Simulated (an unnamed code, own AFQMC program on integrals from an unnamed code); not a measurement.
# Ge2H3 (doublet): quantum Monte Carlo beside coupled cluster at scale of all distances = 1.000, cc-pVDZ

How near does AFQMC come to the top of the ladder for Ge2H3 (doublet)?

Computed with the unnamed code, Gaussian basis, and an in-house AFQMC program on its integrals; all values are calculated. Level: cc-pVDZ, frozen cores.

To be run: PBE (unrestricted); r2SCAN (unrestricted); PBE0 (unrestricted); B3LYP (unrestricted); wB97M-V (unrestricted); B2PLYP (unrestricted); CCSD(T) on ROHF; Phaseless AFQMC, CISD trial on ROHF; Free-projection AFQMC, CISD trial on ROHF; CCSD(T) on UHF; Phaseless AFQMC, CISD trial on UHF; Free-projection AFQMC, CISD trial on UHF.

4 further runs of the same task are left out: 4 that didn't finish.

## Step 1: The system

The geometry derives from a PBE0/def2-TZVP stationary point (not a proven minimum). All distances are scaled together. No spin-orbit coupling is included. The filled d shell of Ge may be among the frozen orbitals whatever the setting's name suggests; the logs give the count.

5 atoms, charge 0, spin multiplicity 2.

Atoms are counted from 1 here; the program's logs count them from 0.

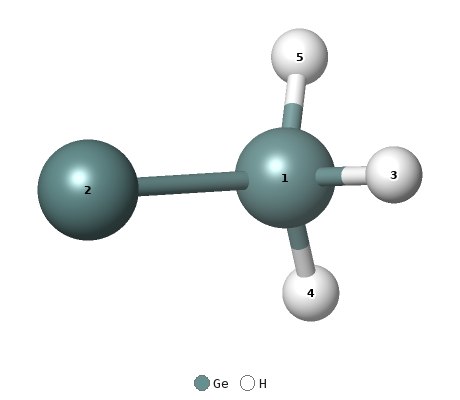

The geometry (germanium teal, hydrogen white); atoms are numbered from 1 in the order of the file.

Coordinates:

```
Ge   -0.0020    0.0000    1.2075
Ge   -0.0014    0.0000   -1.2815
H     1.5002    0.0000    1.5882
H    -0.6286    1.2435    1.8741
H    -0.6287   -1.2435    1.8741
```

## Step 2: PBE (unrestricted)

in.yaml

```yaml
crystal:
  periodic: [false, false, false]
  atoms:
    - {symbol: Ge, position_ang: [-0.001989, 0.000001, 1.207499]}
    - {symbol: Ge, position_ang: [-0.001381, -0.000001, -1.281547]}
    - {symbol: H, position_ang: [1.500233, -0.000013, 1.588157]}
    - {symbol: H, position_ang: [-0.628647, 1.243483, 1.874144]}
    - {symbol: H, position_ang: [-0.628670, -1.243469, 1.874145]}
basis:
  gaussian: {orbitals: cc-pVDZ}
magnetization: {spin_polarized: true, initial_magnetization: 1}
hamiltonian: {xc: {name: PBE}}
output: {orbitals: {seedname: orbitals}}
```

Started as:

```console
> dft run in.yaml --threads 1 --pin off --events-out ev --progress --plain --max-ram 1382MiB
```

The program printed:

```text
Functional definition: PBE
  name "PBE"
  cite "Perdew, Burke & Ernzerhof, Phys. Rev. Lett. 77, 3865 (1996) doi:10.1103/PhysRevLett.77.3865"
  parent pbe
  parameter kappa = 0.804
  parameter beta = 0.06672455060314922
  exchange = pbe_x(kappa = kappa, mu = beta*pi^2/3)
  correlation = pbe_c(beta = beta)
924 factors; their error is unknown
mean field evaluation 1: about -113063.5185 eV, gradient 1.1e1 eV
mean field evaluation 2: about -113062.0808 eV, gradient 1.5e1 eV
mean field evaluation 4: about -113064.5930 eV, gradient 4.6e-1 eV
mean field evaluation 8: about -113064.5839 eV, gradient 5.6e-2 eV
mean field evaluation 16: about -113064.5839 eV, gradient 5.9e-5 eV
mean field evaluation 32: about -113064.4447 eV, gradient 2.6e0 eV
mean field -113064.58387929 eV, -4155.0468196366 hartree, gradient 5.0e-7 eV, S^2 0.752604; 6 other end points of the search recorded, 0 dependent functions left out
reference -113064.58391358 eV, -4155.0468208964 hartree; 34, 33 occupied and 35, 36 virtual orbitals, 924 factors
Total energy: -113064.58391358 eV, -4155.0468208964 hartree
```

Run time: 3.6 s. Hardware: 1 thread of AMD EPYC 9R45 (Zen 5), shared host.

From the report: ⟨S²⟩ of the determinant 0.753 (pure doublet: 0.75).

## Step 3: r2SCAN (unrestricted)

Changes to in.yaml since step 2:

```diff
@@ -11,3 +11,2 @@
 magnetization: {spin_polarized: true, initial_magnetization: 1}
-hamiltonian: {xc: {name: PBE}}
-output: {orbitals: {seedname: orbitals}}
+hamiltonian: {xc: {name: r2SCAN}}
```

The command is unchanged.

The program printed, cut to the lines that bear on the results:

```text
Functional definition: r2SCAN
  name "r2SCAN"
  cite "Furness, Kaplan, Ning, Perdew & Sun, J. Phys. Chem. Lett. 11, 8208 (2020) doi:10.1021/acs.jpclett.0c02405"
  cite "Furness, Kaplan, Ning, Perdew & Sun, J. Phys. Chem. Lett. 11, 9248 (2020) doi:10.1021/acs.jpclett.0c03077"
  parent r2scan
[...]
924 factors; their error is unknown
[...]
mean field -113081.18981793 eV, -4155.6570766257 hartree, gradient 9.1e-6 eV, S^2 0.755422; 6 other end points of the search recorded, 0 dependent functions left out
reference -113081.18982899 eV, -4155.6570770319 hartree; 34, 33 occupied and 35, 36 virtual orbitals, 924 factors
Total energy: -113081.18982899 eV, -4155.6570770319 hartree
```

It took 10 s on 1 thread of AMD EPYC 9R45 (Zen 5), shared host.

From the report: ⟨S²⟩ of the determinant 0.755 (pure doublet: 0.75).

## Step 4: PBE0 (unrestricted)

Changes to in.yaml since step 3:

```diff
@@ -11,2 +11,3 @@
 magnetization: {spin_polarized: true, initial_magnetization: 1}
-hamiltonian: {xc: {name: r2SCAN}}
+hamiltonian: {xc: {name: PBE0}}
+output: {orbitals: {seedname: orbitals}}
```

Launched as before.

The program printed, cut to the lines that bear on the results:

```text
Functional definition: PBE0
  name "PBE0"
  cite "Adamo & Barone, J. Chem. Phys. 110, 6158 (1999) doi:10.1063/1.478522"
  cite "Perdew, Burke & Ernzerhof, Phys. Rev. Lett. 77, 3865 (1996) doi:10.1103/PhysRevLett.77.3865"
  parent pbe
[...]
784 factors; integrals over basis functions are off by at most 9.9e-4 eV
[...]
mean field -113067.63112979 eV, -4155.1588040269 hartree, gradient 8.3e-6 eV, S^2 0.753651; 3 other end points of the search recorded, 0 dependent functions left out
reference -113067.63115560 eV, -4155.1588049753 hartree; 34, 33 occupied and 35, 36 virtual orbitals, 784 factors
Total energy: -113067.63115560 eV, -4155.1588049753 hartree
```

Wall time 3.1 s (1 thread of AMD EPYC 9R45 (Zen 5), shared host); peak memory 0.25 GiB.

From the report: ⟨S²⟩ of the determinant 0.754 (pure doublet: 0.75).

## Step 5: B3LYP (unrestricted)

Changes to in.yaml since step 4:

```diff
@@ -11,3 +11,2 @@
 magnetization: {spin_polarized: true, initial_magnetization: 1}
-hamiltonian: {xc: {name: PBE0}}
-output: {orbitals: {seedname: orbitals}}
+hamiltonian: {xc: {name: B3LYP}}
```

Same command.

The program printed, cut to the lines that bear on the results:

```text
Functional definition: B3LYP
  name "B3LYP"
  cite "Stephens, Devlin, Chabalowski & Frisch, J. Phys. Chem. 98, 11623 (1994) doi:10.1021/j100096a001"
  cite "Becke, Phys. Rev. A 38, 3098 (1988) doi:10.1103/PhysRevA.38.3098"
  cite "Lee, Yang & Parr, Phys. Rev. B 37, 785 (1988) doi:10.1103/PhysRevB.37.785"
  cite "Vosko, Wilk & Nusair, Can. J. Phys. 58, 1200 (1980) doi:10.1139/p80-159"
[...]
784 factors; integrals over basis functions are off by at most 9.9e-4 eV
[...]
mean field -113084.60196021 eV, -4155.7824705416 hartree, gradient 8.4e-6 eV, S^2 0.752395; 6 other end points of the search recorded, 0 dependent functions left out
reference -113084.60219256 eV, -4155.7824790802 hartree; 34, 33 occupied and 35, 36 virtual orbitals, 784 factors
Total energy: -113084.60219256 eV, -4155.7824790802 hartree
```

Wall time 5 s (1 thread of AMD EPYC 9R45 (Zen 5), shared host); peak memory 0.25 GiB.

From the report: ⟨S²⟩ of the determinant 0.752 (pure doublet: 0.75).

## Step 6: wB97M-V (unrestricted)

Changes to in.yaml since step 5:

```diff
@@ -11,2 +11,3 @@
 magnetization: {spin_polarized: true, initial_magnetization: 1}
-hamiltonian: {xc: {name: B3LYP}}
+hamiltonian: {xc: {name: wB97M-V}}
+output: {orbitals: {seedname: orbitals}}
```

Launched as before.

The program printed, cut to the lines that bear on the results:

```text
Functional definition: wB97M-V
  name "wB97M-V"
  cite "Mardirossian & Head-Gordon, J. Chem. Phys. 144, 214110 (2016) doi:10.1063/1.4952647"
  cite "Becke, J. Chem. Phys. 107, 8554 (1997) doi:10.1063/1.475007"
  cite "Vydrov & Van Voorhis, J. Chem. Phys. 133, 244103 (2010) doi:10.1063/1.3521275"
  # Of w^i u^j: cxij and so on, Table III.
[...]
  gx(w, u) = 1 - cx + cx01*u + cx10*w
  gss(w, u) = css00 + css04*u^4 + css10*w + css20*w^2 + css43*w^4*u^3
  gos(w, u) = cos00 + cos10*w + (cos20 + cos21*u)*w^2 + (cos60 + cos61*u)*w^6
[...]
      + integral(e_c_pw_mod_opposite_spin*gos(b97_w_opposite, b97_u_opposite)) + vv10(b, c)
784 factors; integrals over basis functions are off by at most 9.9e-4 eV
220 factors; integrals over basis functions are off by at most 3.1e-6 eV
[...]
mean field -113075.37760542 eV, -4155.4434817553 hartree, gradient 4.6e-6 eV, S^2 0.752523; 3 other end points of the search recorded, 0 dependent functions left out
reference -113075.37764226 eV, -4155.4434831091 hartree; 34, 33 occupied and 35, 36 virtual orbitals, 784 factors
Total energy: -113075.37764226 eV, -4155.4434831091 hartree
```

It took 12 s on 1 thread of AMD EPYC 9R45 (Zen 5), shared host; peak memory 0.4 GiB.

From the report: ⟨S²⟩ of the determinant 0.753 (pure doublet: 0.75).

## Step 7: B2PLYP (unrestricted)

Changes to in.yaml since step 6:

```diff
@@ -11,3 +11,3 @@
 magnetization: {spin_polarized: true, initial_magnetization: 1}
-hamiltonian: {xc: {name: wB97M-V}}
-output: {orbitals: {seedname: orbitals}}
+hamiltonian: {xc: {name: B2PLYP}}
+correlation: {electrons: outside_noble_gas}
```

Launched as before.

The program printed, cut to the lines that bear on the results:

```text
Functional definition: B2PLYP
  name "B2PLYP"
  cite "Grimme, J. Chem. Phys. 124, 034108 (2006) doi:10.1063/1.2148954"
  cite "Becke, Phys. Rev. A 38, 3098 (1988) doi:10.1103/PhysRevA.38.3098"
  cite "Lee, Yang & Parr, Phys. Rev. B 37, 785 (1988) doi:10.1103/PhysRevB.37.785"
[...]
784 factors; integrals over basis functions are off by at most 9.9e-4 eV
[...]
mean field -113057.55127952 eV, -4154.7883763619 hartree, gradient 2.4e-6 eV, S^2 0.754696; 4 other end points of the search recorded, 0 dependent functions left out
28 core orbitals not correlated: weight in the atoms' cores, before any rotation towards them, 0.999 or more for the frozen orbitals, at most 0.001 for the correlated occupied ones
reference -113057.55142779 eV, -4154.7883818106 hartree; 6, 5 occupied and 35, 36 virtual orbitals, 784 factors
second order -5.34873401 eV of doubles, -0.00000000 eV of singles
Total energy: -113058.99558597 eV, -4154.8414536449 hartree
```

Run time: 4 s. Hardware: 1 thread of AMD EPYC 9R45 (Zen 5), shared host; peak memory 0.26 GiB.

From the report: ⟨S²⟩ of the determinant 0.755 (pure doublet: 0.75).

## Step 8: CCSD(T) on ROHF

Changes to in.yaml since step 7:

```diff
@@ -10,4 +10,3 @@
   gaussian: {orbitals: cc-pVDZ}
-magnetization: {spin_polarized: true, initial_magnetization: 1}
-hamiltonian: {xc: {name: B2PLYP}}
-correlation: {electrons: outside_noble_gas}
+magnetization: {spin_polarized: false, initial_magnetization: 1}
+correlation: {method: ccsd_t, electrons: outside_noble_gas, hamiltonian_folder: ham}
```

The command is unchanged.

The program printed, cut to the lines that bear on the results:

```text
Functional definition: HF
  name "HF"
  cite "Fock, Z. Phys. 61, 126 (1930) doi:10.1007/BF01340294"
  parent pbe
[...]
784 factors; integrals over basis functions are off by at most 9.9e-4 eV
[...]
mean field -112991.69696933 eV, -4152.3682750998 hartree, gradient 2.1e-6 eV, S^2 0.750000; 9 other end points of the search recorded, 0 dependent functions left out
[...]
determinant -112991.69696933 eV, -4152.3682750998 hartree, with singles and doubles -112997.10215716 eV, -4152.5669120890 hartree
determinant -112991.63983968 eV, -4152.3661756239 hartree, with singles and doubles -112997.04441746 eV, -4152.5647901940 hartree
determinant -112989.00551253 eV, -4152.2693658868 hartree, with singles and doubles -112994.52435561 eV, -4152.4721796291 hartree
determinant -112988.87294227 eV, -4152.2644940195 hartree, with singles and doubles -112994.36861038 eV, -4152.4664560974 hartree
determinant -112991.69696933 eV, -4152.3682750998 hartree, with singles and doubles -112997.10203568 eV, -4152.5669076247 hartree
determinant -112991.63983968 eV, -4152.3661756239 hartree, with singles and doubles -112997.04430354 eV, -4152.5647860074 hartree
28 core orbitals not correlated: weight in the atoms' cores, before any rotation towards them, 0.999 or more for the frozen orbitals, at most 0.000 for the correlated occupied ones
reference -112991.69696933 eV, -4152.3682750998 hartree; 6, 5 occupied and 35, 36 virtual orbitals, 784 factors
second order -4.24203105 eV of doubles, -0.05418468 eV of singles
cycle   1  -5.40506415 eV  change    2.2e-6 eV  update   3.0e-6
perturbative correction -0.13549319 eV, -0.0049792830 hartree
Total energy: -112997.23752667 eV, -4152.5718868266 hartree
```

It took 9.5 s on 1 thread of AMD EPYC 9R45 (Zen 5), shared host.

From the report: correlation -5.5406 eV; T1 0.017; largest double amplitude 0.07.

This run also writes the integrals to the folder ham.

## Step 9: Phaseless AFQMC, CISD trial on ROHF

It reads the integrals that the CCSD(T) run on this determinant wrote.

Started as:

```console
> afqmc ham --method phaseless --trial cisd --walkers 60 --populations 1 --least-time 40 --time-step 0.005 --steps-per-block 50 --equilibration-blocks 28 --max-blocks 300 --target-error 0.0004 --factor-cut 1e-05 --start spin_pure --seed 9201 --release-times 0.24,0.51,0.99,1.62,2.4 --release-step 0.03 --release-every 4 --taylor-order 6
```

The program printed:

```text
orbitals 41  electrons 6 5  factors 334 of 784
reference energy -4152.36827510 Eh
CCSD correlation -0.19863226 Eh in 13 cycles, weight of the determinant in the CISD state 0.8682
energy of the start -4152.566902 Eh
 block  time / (1/Eh)  mean weight  energy / Eh
     1     0.250  0.9991  -4152.563489
     2     0.500  1.0002  -4152.564119
     3     0.750  1.0001  -4152.565957
     4     1.000  1.0004  -4152.567575
     5     1.250  1.0005  -4152.569245
     6     1.500  1.0006  -4152.569297
     7     1.750  0.9998  -4152.573245
     8     2.000  0.9992  -4152.571827
     9     2.250  1.0005  -4152.572237
    10     2.500  1.0009  -4152.571454
    11     2.750  0.9996  -4152.571048
    16     4.000  1.0011  -4152.569310
    21     5.250  0.9989  -4152.571857
    26     6.500  0.9988  -4152.568171
    31     7.750  0.9995  -4152.571118
    36     9.000  1.0000  -4152.572592
    41    10.250  1.0004  -4152.571725
    46    11.500  0.9997  -4152.570603
    51    12.750  1.0001  -4152.573606
    56    14.000  1.0004  -4152.572232
    61    15.250  1.0009  -4152.575428
    66    16.500  1.0012  -4152.575934
    71    17.750  0.9998  -4152.570512
    76    19.000  1.0013  -4152.570684
    81    20.250  0.9988  -4152.572440
    86    21.500  0.9991  -4152.576042
    91    22.750  0.9977  -4152.572759
    96    24.000  0.9991  -4152.570850
   101    25.250  1.0001  -4152.574031
   106    26.500  1.0010  -4152.571325
   111    27.750  1.0002  -4152.573837
   116    29.000  1.0003  -4152.575371
   121    30.250  1.0016  -4152.573981
   126    31.500  0.9978  -4152.572236
   131    32.750  0.9996  -4152.578811
   136    34.000  1.0001  -4152.574393
   141    35.250  0.9986  -4152.570367
   146    36.500  0.9988  -4152.569907
   151    37.750  0.9999  -4152.573204
   156    39.000  1.0019  -4152.571702
   161    40.250  0.9999  -4152.568058
   166    41.500  1.0025  -4152.574062
   171    42.750  1.0008  -4152.570959
   176    44.000  0.9985  -4152.574583
   181    45.250  0.9995  -4152.585077
   186    46.500  1.0007  -4152.575048
   191    47.750  1.0010  -4152.570930
   196    49.000  1.0002  -4152.575292
   201    50.250  0.9997  -4152.572802
   206    51.500  0.9996  -4152.573023
   211    52.750  0.9999  -4152.573338
   216    54.000  1.0018  -4152.570131
   221    55.250  0.9990  -4152.569240
   226    56.500  0.9991  -4152.579768
   231    57.750  1.0006  -4152.575539
   236    59.000  1.0008  -4152.577233
blocks merged  error / Eh  count
     1  0.000204  210
     2  0.000263  105
     4  0.000343  52
     8  0.000395  26
    16  0.000485  13
released: time / (1/Eh)  energy / Eh  error  mean overlap
  0.24  -4152.573059  0.000478  1.0001
  0.51  -4152.573090  0.000411  0.9943
  0.99  -4152.573283  0.000312  0.9882
  1.62  -4152.572947  0.000320  0.9927
  2.40  -4152.573451  0.000455  0.9960
energy -4152.572962 +/- 0.000395 Eh
```

Energy -112997.2668 ± 0.0108 eV. Caveats: constraint bias not in the error. The error still grows with block length (0.0093 to 0.0132 eV), so the bar may be too small.

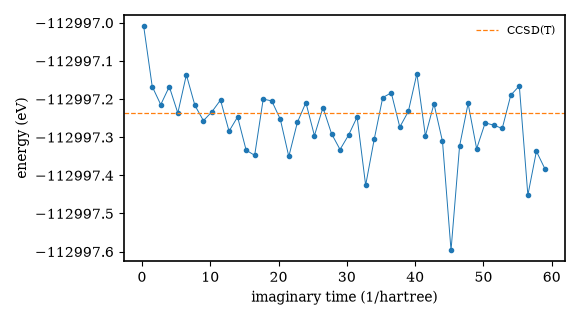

Block energies along the walk.

## Step 10: Free-projection AFQMC, CISD trial on ROHF

It reads the integrals that the CCSD(T) run on this determinant wrote.

Started as:

```console
> afqmc ham --method free --trial cisd --walkers 60 --time-step 0.03 --max-blocks 80 --target-error 0.0004 --factor-cut 1e-05 --seed 1029 --times 0,0.21,0.42,0.81,1.2,1.8,2.4,3 --taylor-order 8
```

The program printed:

```text
orbitals 41  electrons 6 5  factors 334 of 784
reference energy -4152.36827510 Eh
CCSD correlation -0.19863226 Eh in 13 cycles, weight of the determinant in the CISD state 0.8682
repeat  energy at the last time / Eh  error
    10  -4152.573687  0.000662
    20  -4152.573258  0.000495
    30  -4152.573492  0.000451
    40  -4152.573629  0.000388
time / (1/Eh)  energy / Eh  error  mean overlap
  0.00  -4152.566772  0.000159  1.1517
  0.21  -4152.568928  0.000186  1.1521
  0.42  -4152.570198  0.000198  1.1635
  0.81  -4152.571149  0.000192  1.1858
  1.20  -4152.572173  0.000226  1.1855
  1.80  -4152.572571  0.000296  1.2061
  2.40  -4152.572617  0.000314  1.2141
  3.00  -4152.573585  0.000380  1.1805
energy -4152.573585 +/- 0.000380 Eh
```

Energy -112997.2837 ± 0.0103 eV. The run doesn't count as converged. Caveats: remainder of the start not in the error; start not forgotten.

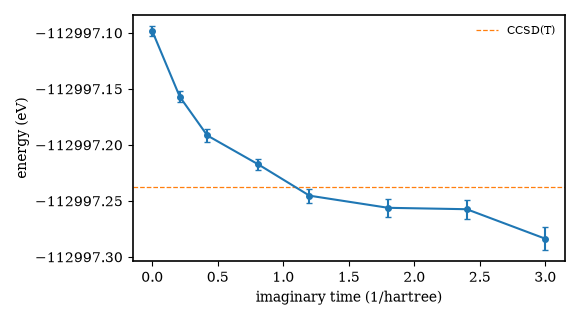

Energy against projection time, with error bars.

## Step 11: CCSD(T) on UHF

Changes to in.yaml since step 8:

```diff
@@ -10,3 +10,3 @@
   gaussian: {orbitals: cc-pVDZ}
-magnetization: {spin_polarized: false, initial_magnetization: 1}
+magnetization: {spin_polarized: true, initial_magnetization: 1}
 correlation: {method: ccsd_t, electrons: outside_noble_gas, hamiltonian_folder: ham}
```

Started as:

```console
> dft run in.yaml --threads 1 --pin off --events-out ev --progress --plain --max-ram 1382MiB
```

The program printed, cut to the lines that bear on the results:

```text
Functional definition: HF
  name "HF"
  cite "Fock, Z. Phys. 61, 126 (1930) doi:10.1007/BF01340294"
  parent pbe
[...]
784 factors; integrals over basis functions are off by at most 9.9e-4 eV
[...]
mean field -112991.78958079 eV, -4152.3716785083 hartree, gradient 2.6e-6 eV, S^2 0.779772; 15 other end points of the search recorded, 0 dependent functions left out
determinant -112991.78958079 eV, -4152.3716785083 hartree, with singles and doubles -112997.10349268 eV, -4152.5669611682 hartree
determinant -112991.73290076 eV, -4152.3695955557 hartree, with singles and doubles -112997.04977813 eV, -4152.5649871951 hartree
determinant -112990.39548449 eV, -4152.3204464142 hartree, with singles and doubles -112995.42132540 eV, -4152.5051426610 hartree
determinant -112990.29903950 eV, -4152.3169021260 hartree, with singles and doubles -112995.41156230 eV, -4152.5047838736 hartree
[...]
determinant -112989.17724256 eV, -4152.2756768490 hartree, with singles and doubles -112994.53219139 eV, -4152.4724675889 hartree
determinant -112989.04572297 eV, -4152.2708435934 hartree, with singles and doubles -112994.40280595 eV, -4152.4677127615 hartree
determinant -112991.78958079 eV, -4152.3716785083 hartree, with singles and doubles -112997.10677860 eV, -4152.5670819238 hartree
determinant -112991.73290076 eV, -4152.3695955557 hartree, with singles and doubles -112997.04964716 eV, -4152.5649823821 hartree
28 core orbitals not correlated: weight in the atoms' cores, before any rotation towards them, 0.999 or more for the frozen orbitals, at most 0.000 for the correlated occupied ones
reference -112991.78958079 eV, -4152.3716785083 hartree; 6, 5 occupied and 35, 36 virtual orbitals, 784 factors
second order -4.18934130 eV of doubles, -0.00000000 eV of singles
cycle   1  -5.31719980 eV  change   -2.0e-6 eV  update   1.5e-6
perturbative correction -0.13341751 eV, -0.0049030029 hartree
Total energy: -112997.24019810 eV, -4152.5719849997 hartree
```

Run time: 12 s. Hardware: 1 thread of AMD EPYC 9R45 (Zen 5), shared host.

From the report: ⟨S²⟩ of the determinant 0.780 (pure doublet: 0.75); correlation -5.4506 eV; T1 0.023; largest double amplitude 0.07.

This run also writes the integrals to the folder ham.

(Part 1 of 2 ends here.)
